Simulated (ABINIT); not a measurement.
# Quasiparticle gap of Li3OBr (Pm-3m) in ABINIT, part 2 of 3

Wanted: ground state, empty states, screening and self-energy for Li3OBr (Pm-3m).

ABINIT 10.8.3; PBEsol and many-body steps on it, plane waves. Known limits of the many-body steps: not at the basis limit; screening head approximate; coarse k mesh.

So far. Step 2 (Ground state): The gap is direct, at (0.500, 0.500, 0.000).

## Step 3: Bands along the symmetry lines

Level of this step: DFT, PBEsol with spin-orbit coupling, plane waves, norm-conserving pseudopotentials (ABINIT).

The cheap functional maps the bands first; the places of the edges decide which points the dearer methods must see.

Contents of run.abi:

```
acell 3*1.0 Angstrom
rprim 
  3.948643000000 0.000000000000 0.000000000000
  0.000000000000 3.948643000000 0.000000000000
  0.000000000000 0.000000000000 3.948643000000
ntypat 3
znucl 3 35 8
natom 5
typat 1 1 1 2 3
xred 
  0.500000000000 0.000000000000 0.000000000000
  0.000000000000 0.000000000000 0.500000000000
  0.000000000000 0.500000000000 0.000000000000
  0.500000000000 0.500000000000 0.500000000000
  0.000000000000 0.000000000000 0.000000000000
pp_dirpath "pseudos"
pseudos "Li.upf, Br.upf, O.upf"
ecut 36
nspinor 2
iscf -2
irdden 1
kptopt 0
nkpt 26
kpt 
  0.00000000 0.00000000 0.00000000
  0.00000000 0.12500000 0.00000000
  0.00000000 0.25000000 0.00000000
  0.00000000 0.37500000 0.00000000
  0.00000000 0.50000000 0.00000000
  0.12500000 0.50000000 0.00000000
  0.25000000 0.50000000 0.00000000
  0.37500000 0.50000000 0.00000000
  0.50000000 0.50000000 0.00000000
  0.37500000 0.37500000 0.00000000
  0.25000000 0.25000000 0.00000000
  0.12500000 0.12500000 0.00000000
  0.00000000 0.00000000 0.00000000
  0.12500000 0.12500000 0.12500000
  0.25000000 0.25000000 0.25000000
  0.37500000 0.37500000 0.37500000
  0.50000000 0.50000000 0.50000000
  0.37500000 0.50000000 0.37500000
  0.25000000 0.50000000 0.25000000
  0.12500000 0.50000000 0.12500000
  0.00000000 0.50000000 0.00000000
  0.50000000 0.50000000 0.50000000
  0.50000000 0.50000000 0.37500000
  0.50000000 0.50000000 0.25000000
  0.50000000 0.50000000 0.12500000
  0.50000000 0.50000000 0.00000000
istwfk *1
nband 38
nbdbuf 6
tolwfr 1e-08
nstep 40
prtwf 0
prtvol 0
indata_prefix "in"
outdata_prefix "out"
tmpdata_prefix "tmp"
```

The run is started by

```sh
> OMP_NUM_THREADS=1 mpirun -n 4 abinit run.abi > log
```

Numbers of over 12 decimals in the logs are rounded to 6 here.

What it wrote:

```text
.Version 10.8.3 of ABINIT. v10.8.2 released Aug 2026.

 Symmetries : space group Pm -3 m (#221); Bravais cP (primitive cubic)
[... echo of the input left out ...]
== DATASET  1 ==================================================================
-   mpi_nproc: 4, omp_nthreads: 1 (-1 if OMP is not activated)

--- !DatasetInfo
iteration_state: {dtset: 1, }
dimensions: {natom: 5, nkpt: 26, mband: 38, nsppol: 1, nspinor: 2, nspden: 1, mpw: 4337, }
cutoff_energies: {ecut:  36.0, pawecutdg:  -1.0, }
electrons: {nelect:   2.20000000E+01, charge:   0.00000000E+00, occopt:   1.00000000E+00, tsmear:   1.00000000E-02, }

 Real(R)+Recip(G) space primitive vectors, cartesian coordinates (Bohr,Bohr^-1):
 R(1)=  7.4618538  0.0000000  0.0000000  G(1)=  0.1340150  0.0000000  0.0000000
 R(2)=  0.0000000  7.4618538  0.0000000  G(2)=  0.0000000  0.1340150  0.0000000
 R(3)=  0.0000000  0.0000000  7.4618538  G(3)=  0.0000000  0.0000000  0.1340150
 Unit cell volume ucvol=  4.1547052E+02 bohr^3
 Angles (23,13,12)=  9.00000000E+01  9.00000000E+01  9.00000000E+01 degrees

 getcut: wavevector=  0.0000  0.0000  0.0000  ngfft=  45  45  45
         ecut(hartree)=     36.000   => boxcut(ratio)=   2.18318

--- Pseudopotential description ------------------------------------------------
- Li Generated using ONCVPSP code by D. R. Hamann
-  3.00000   3.00000  180509                  znucl, zion, pspdat
12 -116133 1 -1 1944                          pspcod,pspxc,lmax,lloc,mmax
     nproj     2     2     0     0
     spin-orbit psp
        nprojso     3     0     0
  pspatm : epsatm=    2.60902526
         --- l  ekb(1:nproj) -->
             0   -4.855855   -1.482424
             1   -2.171554   -0.427618
  spin-orbit 1    0.001427   -0.000365    0.000138
 pspatm: atomic psp has been read  and splines computed

- Br Generated using ONCVPSP code by D. R. Hamann
- 35.00000   7.00000  180509                  znucl, zion, pspdat
12 -116133 2 -1 1110                          pspcod,pspxc,lmax,lloc,mmax
     nproj     2     3     3     0
     spin-orbit psp
        nprojso     4     4     0
  pspatm : epsatm=   10.95331152
         --- l  ekb(1:nproj) -->
             0    0.897480    8.508361
             1    5.397627    0.895511    0.010517
             2    2.538838    0.395336    0.000606
  spin-orbit 1    0.408434   -0.256546    0.061347   -0.000368
  spin-orbit 2    0.104500   -0.012246    0.005468   -0.000075
 pspatm: atomic psp has been read  and splines computed

- O Generated using ONCVPSP code by D. R. Hamann
-  8.00000   6.00000  180509                  znucl, zion, pspdat
12 -116133 2 -1 936                           pspcod,pspxc,lmax,lloc,mmax
     nproj     2     2     2     0
     spin-orbit psp
        nprojso     2     2     0
  pspatm : epsatm=    6.23093634
         --- l  ekb(1:nproj) -->
[...]
spin-orbit 1    0.006525    0.002082
  spin-orbit 2   -0.000426    0.000283
[...]
Non-SCF case, kpt   25 (  0.50000  0.50000  0.12500), residuals and eigenvalues=
[...]
5.9423E-01  5.9607E-01
 Non-SCF case, kpt   26 (  0.50000  0.50000  0.00000), residuals and eigenvalues=
[...]
5.8695E-01  5.8788E-01

--- !ResultsGS
iteration_state: {dtset: 1, }
comment   : Summary of ground state results
lattice_vectors:
- [  7.4618538,   0.0000000,   0.0000000, ]
- [  0.0000000,   7.4618538,   0.0000000, ]
- [  0.0000000,   0.0000000,   7.4618538, ]
lattice_lengths: [   7.46185,    7.46185,    7.46185, ]
lattice_angles: [ 90.000,  90.000,  90.000, ] # degrees, (23, 13, 12)
lattice_volume:   4.1547052E+02
convergence: {deltae:  0.000E+00, res2:  0.000E+00, residm:  9.985E-09, diffor:  0.000E+00, }
etotal    :  -5.38996796E+01
entropy   :   0.00000000E+00
fermie    :   7.70022346E-02
cartesian_stress_tensor: null
pressure_GPa: null
xred      :
- [  5.0000E-01,   0.0000E+00,   0.0000E+00, Li]
- [  0.0000E+00,   0.0000E+00,   5.0000E-01, Li]
- [  0.0000E+00,   5.0000E-01,   0.0000E+00, Li]
- [  5.0000E-01,   5.0000E-01,   5.0000E-01, Br]
- [  0.0000E+00,   0.0000E+00,   0.0000E+00,  O]
cartesian_forces: null
force_length_stats: {min: null, max: null, mean: null, }

 Integrated electronic density in atomic spheres:
 ------------------------------------------------
 Atom  Sphere_radius  Integrated_density
[...]
================================================================================

 ----iterations are completed or convergence reached----

 Mean square residual over all n,k,spin=   42.147E-10; max=  99.855E-10
 reduced coordinates (array xred) for    5 atoms
[...]
0.500000000000      0.500000000000      0.500000000000
       0.000000000000      0.000000000000      0.000000000000

 cartesian coordinates (angstrom) at end:
    1      1.974322     0.000000     0.000000
    2      0.000000     0.000000     1.974322
    3      0.000000     1.974322     0.000000
    4      1.974322     1.974322     1.974322
    5      0.000000     0.000000     0.000000
 length scales=  1.889726125908  1.889726125908  1.889726125908 bohr
              =  1.000000000000  1.000000000000  1.000000000000 angstroms
 prteigrs : about to open file out_EIG
 Eigenvalues (hartree) for nkpt=  26  k points:
 kpt#   1, nband= 38, wtk=  1.00000, kpt=  0.0000  0.0000  0.0000 (reduced coord)
[...]
kpt#   2, nband= 38, wtk=  1.00000, kpt=  0.0000  0.1250  0.0000 (reduced coord)
[...]
kpt#   3, nband= 38, wtk=  1.00000, kpt=  0.0000  0.2500  0.0000 (reduced coord)
[...]
kpt#  25, nband= 38, wtk=  1.00000, kpt=  0.5000  0.5000  0.1250 (reduced coord)
[...]
0.47184    0.47184    0.57635    0.57649    0.59423    0.59607
 kpt#  26, nband= 38, wtk=  1.00000, kpt=  0.5000  0.5000  0.0000 (reduced coord)
[...]
0.03839    0.03839    0.07531    0.07531    0.07700    0.07700    0.23467    0.23467
   0.29410    0.29410    0.33988    0.33988    0.34007    0.34007    0.46891    0.46891
   0.47725    0.47725    0.58568    0.58610    0.58695    0.58788

== END DATASET(S) ==============================================================
================================================================================

 -outvars: echo values of variables after computation  --------
            nband          38
             nkpt          26
          spgroup         221
 [... the other variables as echoed above ...]

 Calculation completed.
```

Run time: 44 s. Hardware: 4 MPI ranks of AMD EPYC 9R14 (Zen 4), shared host; peak memory 0.46 GiB; 2.9 min of CPU time.

Numbers from this step:

- gap: 4.290 eV
- k of the valence top: 0.5, 0.5, 0
- k of the conduction bottom: 0.5, 0.5, 0
- least direct gap: 4.290 eV

The gap is 4.290 eV, as in the run before at this level.

The electronic bands at the labelled points (eV, zero at the top of the highest filled band):

```
    point  band 19  band 20  band 21  band 22  band 23  band 24  band 25  band 26
        Γ    -0.37    -0.37    -0.37    -0.37     4.45     4.45     6.06     6.06
        X    -1.26    -1.26    -1.13    -1.13     5.60     5.60     6.06     6.06
        M    -0.05    -0.05     0.00     0.00     4.29     4.29     5.91     5.91
        Γ    -0.37    -0.37    -0.37    -0.37     4.45     4.45     6.06     6.06
        R    -0.94    -0.94    -0.94    -0.94     7.99     7.99     7.99     7.99
        X    -1.26    -1.26    -1.13    -1.13     5.60     5.60     6.06     6.06
jump to R    -0.94    -0.94    -0.94    -0.94     7.99     7.99     7.99     7.99
        M    -0.05    -0.05     0.00     0.00     4.29     4.29     5.91     5.91
```

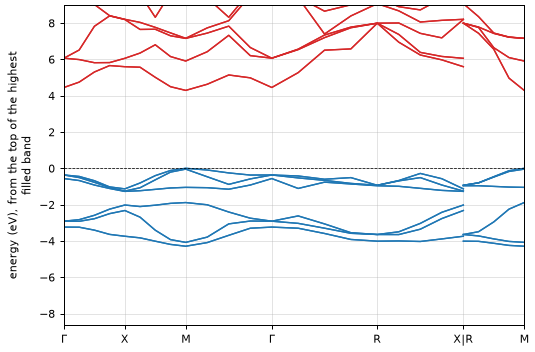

Electronic bands along the path; lines of filled and empty bands in two colours.

## Step 4: Empty states on the mesh, 2×2×2 mesh, 90 bands

The sums over transitions need many empty states on a uniform mesh; this step solves for them.

Contents of run.abi:

```
acell 3*1.0 Angstrom
rprim 
  3.948643000000 0.000000000000 0.000000000000
  0.000000000000 3.948643000000 0.000000000000
  0.000000000000 0.000000000000 3.948643000000
ntypat 3
znucl 3 35 8
natom 5
typat 1 1 1 2 3
xred 
  0.500000000000 0.000000000000 0.000000000000
  0.000000000000 0.000000000000 0.500000000000
  0.000000000000 0.500000000000 0.000000000000
  0.500000000000 0.500000000000 0.500000000000
  0.000000000000 0.000000000000 0.000000000000
pp_dirpath "pseudos"
pseudos "Li.upf, Br.upf, O.upf"
ecut 36
nspinor 2
ngkpt 2 2 2
nshiftk 1
shiftk 0 0 0
kptopt 1
chksymbreak 0
iscf -2
irdden 1
istwfk *1
nband 90
nbdbuf 8
tolwfr 1e-09
nstep 60
prtvol 0
indata_prefix "in"
outdata_prefix "out"
tmpdata_prefix "tmp"
```

What it wrote:

```text
.Version 10.8.3 of ABINIT. v10.8.2 released Aug 2026.

 Symmetries : space group Pm -3 m (#221); Bravais cP (primitive cubic)
[... echo of the input left out ...]
== DATASET  1 ==================================================================
-   mpi_nproc: 4, omp_nthreads: 1 (-1 if OMP is not activated)

--- !DatasetInfo
iteration_state: {dtset: 1, }
dimensions: {natom: 5, nkpt: 4, mband: 90, nsppol: 1, nspinor: 2, nspden: 1, mpw: 4337, }
cutoff_energies: {ecut:  36.0, pawecutdg:  -1.0, }
electrons: {nelect:   2.20000000E+01, charge:   0.00000000E+00, occopt:   1.00000000E+00, tsmear:   1.00000000E-02, }

 Real(R)+Recip(G) space primitive vectors, cartesian coordinates (Bohr,Bohr^-1):
 R(1)=  7.4618538  0.0000000  0.0000000  G(1)=  0.1340150  0.0000000  0.0000000
 R(2)=  0.0000000  7.4618538  0.0000000  G(2)=  0.0000000  0.1340150  0.0000000
 R(3)=  0.0000000  0.0000000  7.4618538  G(3)=  0.0000000  0.0000000  0.1340150
 Unit cell volume ucvol=  4.1547052E+02 bohr^3
 Angles (23,13,12)=  9.00000000E+01  9.00000000E+01  9.00000000E+01 degrees

 getcut: wavevector=  0.0000  0.0000  0.0000  ngfft=  45  45  45
         ecut(hartree)=     36.000   => boxcut(ratio)=   2.18318

--- Pseudopotential description ------------------------------------------------
- Li Generated using ONCVPSP code by D. R. Hamann
-  3.00000   3.00000  180509                  znucl, zion, pspdat
12 -116133 1 -1 1944                          pspcod,pspxc,lmax,lloc,mmax
     nproj     2     2     0     0
     spin-orbit psp
        nprojso     3     0     0
  pspatm : epsatm=    2.60902526
         --- l  ekb(1:nproj) -->
             0   -4.855855   -1.482424
             1   -2.171554   -0.427618
  spin-orbit 1    0.001427   -0.000365    0.000138
 pspatm: atomic psp has been read  and splines computed

- Br Generated using ONCVPSP code by D. R. Hamann
- 35.00000   7.00000  180509                  znucl, zion, pspdat
12 -116133 2 -1 1110                          pspcod,pspxc,lmax,lloc,mmax
     nproj     2     3     3     0
     spin-orbit psp
        nprojso     4     4     0
  pspatm : epsatm=   10.95331152
         --- l  ekb(1:nproj) -->
             0    0.897480    8.508361
             1    5.397627    0.895511    0.010517
             2    2.538838    0.395336    0.000606
  spin-orbit 1    0.408434   -0.256546    0.061347   -0.000368
  spin-orbit 2    0.104500   -0.012246    0.005468   -0.000075
 pspatm: atomic psp has been read  and splines computed

- O Generated using ONCVPSP code by D. R. Hamann
-  8.00000   6.00000  180509                  znucl, zion, pspdat
12 -116133 2 -1 936                           pspcod,pspxc,lmax,lloc,mmax
     nproj     2     2     2     0
     spin-orbit psp
        nprojso     2     2     0
  pspatm : epsatm=    6.23093634
         --- l  ekb(1:nproj) -->
[...]
spin-orbit 1    0.006525    0.002082
  spin-orbit 2   -0.000426    0.000283
[...]
1.98E-10  8.08E-10  2.44E-10  4.51E-10  7.22E-10  9.48E-10  3.13E-10  6.02E-10
  3.23E-10  6.82E-10  1.12E-10  2.32E-10  9.57E-11  1.19E-10  1.97E-10  2.53E-10
  1.47E-10  2.15E-10  2.45E-10  3.24E-10  2.64E-10  7.37E-10  5.52E-11  8.32E-10
[...]
2.10E-09  1.56E-09
 -1.5072E+00 -1.5072E+00 -1.5049E+00 -1.5049E+00 -1.5049E+00 -1.5049E+00
 -4.8215E-01 -4.8215E-01 -4.4739E-01 -4.4739E-01 -4.2001E-02 -4.2001E-02
 -3.0066E-02 -3.0066E-02 -3.0066E-02 -3.0066E-02  5.6210E-02  5.6210E-02
[...]
1.3602E+00  1.3602E+00  1.3805E+00  1.3805E+00  1.3903E+00  1.3903E+00
  1.3903E+00  1.3903E+00  1.3992E+00  1.3992E+00  1.3992E+00  1.3993E+00
 prteigrs : prtvol=0 or 1, do not print more k-points.

--- !ResultsGS
iteration_state: {dtset: 1, }
comment   : Summary of ground state results
lattice_vectors:
- [  7.4618538,   0.0000000,   0.0000000, ]
- [  0.0000000,   7.4618538,   0.0000000, ]
- [  0.0000000,   0.0000000,   7.4618538, ]
lattice_lengths: [   7.46185,    7.46185,    7.46185, ]
lattice_angles: [ 90.000,  90.000,  90.000, ] # degrees, (23, 13, 12)
lattice_volume:   4.1547052E+02
convergence: {deltae:  0.000E+00, res2:  0.000E+00, residm:  9.976E-10, diffor:  0.000E+00, }
etotal    :  -5.38996796E+01
entropy   :   0.00000000E+00
fermie    :   7.70022346E-02
cartesian_stress_tensor: null
pressure_GPa: null
xred      :
- [  5.0000E-01,   0.0000E+00,   0.0000E+00, Li]
- [  0.0000E+00,   0.0000E+00,   5.0000E-01, Li]
- [  0.0000E+00,   5.0000E-01,   0.0000E+00, Li]
- [  5.0000E-01,   5.0000E-01,   5.0000E-01, Br]
- [  0.0000E+00,   0.0000E+00,   0.0000E+00,  O]
cartesian_forces: null
force_length_stats: {min: null, max: null, mean: null, }

 Integrated electronic density in atomic spheres:
 ------------------------------------------------
 Atom  Sphere_radius  Integrated_density
[...]
================================================================================

 ----iterations are completed or convergence reached----

 Mean square residual over all n,k,spin=   39.032E-11; max=  99.760E-11
 reduced coordinates (array xred) for    5 atoms
[...]
0.500000000000      0.500000000000      0.500000000000
       0.000000000000      0.000000000000      0.000000000000

 cartesian coordinates (angstrom) at end:
    1      1.974322     0.000000     0.000000
    2      0.000000     0.000000     1.974322
    3      0.000000     1.974322     0.000000
    4      1.974322     1.974322     1.974322
    5      0.000000     0.000000     0.000000
 length scales=  1.889726125908  1.889726125908  1.889726125908 bohr
              =  1.000000000000  1.000000000000  1.000000000000 angstroms
 prteigrs : about to open file out_EIG
 Eigenvalues (hartree) for nkpt=   4  k points:
 kpt#   1, nband= 90, wtk=  0.12500, kpt=  0.0000  0.0000  0.0000 (reduced coord)
[...]
1.19167    1.19167    1.19167    1.19167    1.36019    1.36019    1.36019    1.36019
   1.38052    1.38052    1.39029    1.39029    1.39029    1.39029    1.39923    1.39923
   1.39924    1.39925
 prteigrs : prtvol=0 or 1, do not print more k-points.

== END DATASET(S) ==============================================================
================================================================================

 -outvars: echo values of variables after computation  --------
            nband          90
             nkpt           4
          spgroup         221
 [... the other variables as echoed above ...]

 Calculation completed.
```

Elapsed: 42 s, on 4 MPI ranks; peak memory 0.4 GiB; 2.8 min of CPU time.

Numbers from this step:

```
gap                                                           : 4.290 eV
k of the valence top                                          : 0.5, 0.5, 0
k of the conduction bottom                                    : 0.5, 0.5, 0
least direct gap                                              : 4.290 eV
k points computed                                             : 4
lowest point of the top converged band, above the valence top : 30.48 eV
```

On this mesh the gap is 4.290 eV.

## Step 5: Screening, 2×2×2 mesh, 82 bands, screening to 98 eV

The RPA dielectric matrix is built and inverted for each q.

This step: RPA screening on PBEsol with spin-orbit coupling, plane waves, norm-conserving pseudopotentials.

Changes to run.abi since step 4:

```diff
@@ -24,10 +24,11 @@
 chksymbreak 0
-iscf -2
-irdden 1
 istwfk *1
-nband 90
-nbdbuf 8
-tolwfr 1e-09
-nstep 60
-prtvol 0
+occopt 1
+irdwfk 1
+optdriver 3
+nband 82
+ecuteps 3.6
+inclvkb 0
+awtr 1
+symchi 1
 indata_prefix "in"
```

What it wrote:

```text
.Version 10.8.3 of ABINIT. v10.8.2 released Aug 2026.

 Symmetries : space group Pm -3 m (#221); Bravais cP (primitive cubic)
[... echo of the input left out ...]
== DATASET  1 ==================================================================
-   mpi_nproc: 4, omp_nthreads: 1 (-1 if OMP is not activated)

--- !DatasetInfo
iteration_state: {dtset: 1, }
dimensions: {natom: 5, nkpt: 4, mband: 82, nsppol: 1, nspinor: 2, nspden: 1, mpw: 4337, }
cutoff_energies: {ecut:  36.0, pawecutdg:  -1.0, }
electrons: {nelect:   2.20000000E+01, charge:   0.00000000E+00, occopt:   1.00000000E+00, tsmear:   1.00000000E-02, }

 SCREENING: Calculation of the susceptibility and dielectric matrices

 Based on a program developped by R.W. Godby, V. Olevano, G. Onida, and L. Reining.
 Incorporated in ABINIT by V. Olevano, G.-M. Rignanese, and M. Torrent.
.Using double precision arithmetic ; gwpc =  8

[... cell and pseudopotentials left out ...]
--------------------------------------------------------------------------------

 ==== K-mesh for the wavefunctions ====
 Number of points in the irreducible wedge :     4
[... list of points left out ...]
 Together with 48 symmetry operations and time-reversal symmetry
 yields     8 points in the full Brillouin Zone.

 ==== Q-mesh for the screening function ====
 Number of points in the irreducible wedge :     4
[... list of points left out ...]
 Together with 48 symmetry operations and time-reversal symmetry
 yields     8 points in the full Brillouin Zone.

 setmesh: FFT mesh size selected  =    27x   27x   27
          total number of points  =        19683

 vcoul_init : cutoff-mode = AUXILIARY_FUNCTION
 q-points for optical limit:   1
     1)      0.000010    0.000020    0.000030

- screening: taking advantage of time-reversal symmetry
- Maximum band index for partially occupied states nbvw = 22
- Remaining bands to be divided among processors   nbcw = 60
- Number of bands treated by each node ~15

 Number of electrons calculated from density =   22.0000; Expected =   22.0000
 average of density, n =  0.052952
 r_s =    1.6520
 omega_plasma =   22.1971 [eV]

 calculating chi0 at frequencies [eV] :
  1    0.000000E+00    0.000000E+00
  2    0.000000E+00    2.219713E+01

--------------------------------------------------------------------------------
  q-point number  1        q = ( 0.000000, 0.000000, 0.000000) [r.l.u.]
--------------------------------------------------------------------------------
[... chi0 elements left out ...]
 For q-point:  0.000010 0.000020 0.000030
  dielectric constant =   4.6976
  dielectric constant without local fields =   5.2421

  Average fulfillment of the sum rule on Im[epsilon] for q-point    1 :     40.75  [%]
[... wings left out ...]
  q-point number  2        q = ( 0.500000, 0.000000, 0.000000) [r.l.u.]
--------------------------------------------------------------------------------
[... chi0 elements left out ...]
  Average fulfillment of the sum rule on Im[epsilon] for q-point    2 :     52.91  [%]

 [... 2 further q-points ...]
```

It took 6.5 s on 4 MPI ranks; peak memory 0.78 GiB.

This step gave:

```
ε∞ with local fields, on this mesh, along the program's q direction : 4.698
the same without local fields                                       : 5.242
plasma frequency                                                    : 22.20 eV
plane waves in the screening matrix                                 : 147
```

Local fields lower ε∞ by 10 %. On a Γ-centred mesh this coarse the value itself is usually too large, while a short band sum pulls it down.

[end of part 2 of 3]

[Paths, hosts, dates, memory and timing lines, banners, echoed tables and standing remarks are left out of the program output.]

[Logs are printed without paths, hosts, clocks, repeated set-up lines and the standing remarks that a program may print on its own settings, such as how far it seeks lower states.]

[Runs of the session that timed out or met a known fault of the program may be left out.]

[Hosts, paths, dates, database ids (printed as entryN), source tags and the programs' standing remarks are cut or masked in the printed files.]

[G0W0 gaps are taken among the corrected bands and points alone; a level outside them can change the order at an edge.]

[Where the unnamed code stands beside ABINIT at settings called matched, ABINIT's density can come from a denser mesh and the files from another edition; pairs whose starting gaps differed by over 0.03 eV were left out, so agreement reads better than it is.]
